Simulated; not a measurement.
# How Pt reflects light

Pt (space group Fm3̄m, No. 225), with a = 3.922 Å. The run used PBEsol, from independent transitions between the bands, on a mesh of 20 × 20 × 20 k-points with the bands interpolated in between. The carriers enter as a Drude term with a damping of 0.05 eV, which is set by hand.

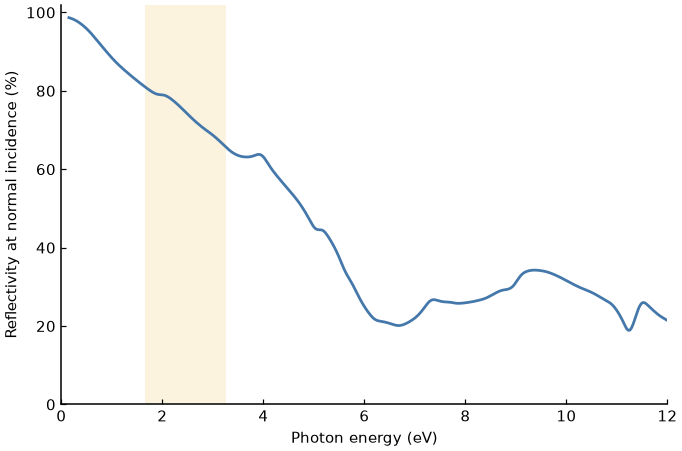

At 0.5 eV the metal reflects 96 % of the light. Within the visible range (shaded) the value runs between 66 and 81 %. Reflectivity falls under one half at 4.8 eV. The carriers alone would have a plasma energy of 8.8 eV; transitions between bands shape the curve as well.

Local fields are left out. Spin–orbit coupling, sizeable for Pt, isn't included.

Unless a measurement is named, the values are calculated.

Cost of the run (SCF, optical response and bands, PBEsol, Pt, 1 atom, k-mesh 13×13×13, cutoff 420 eV, dense mesh 20×20×20): 8.4 s of wall time on 4 threads of Arm Neoverse V2, shared host.
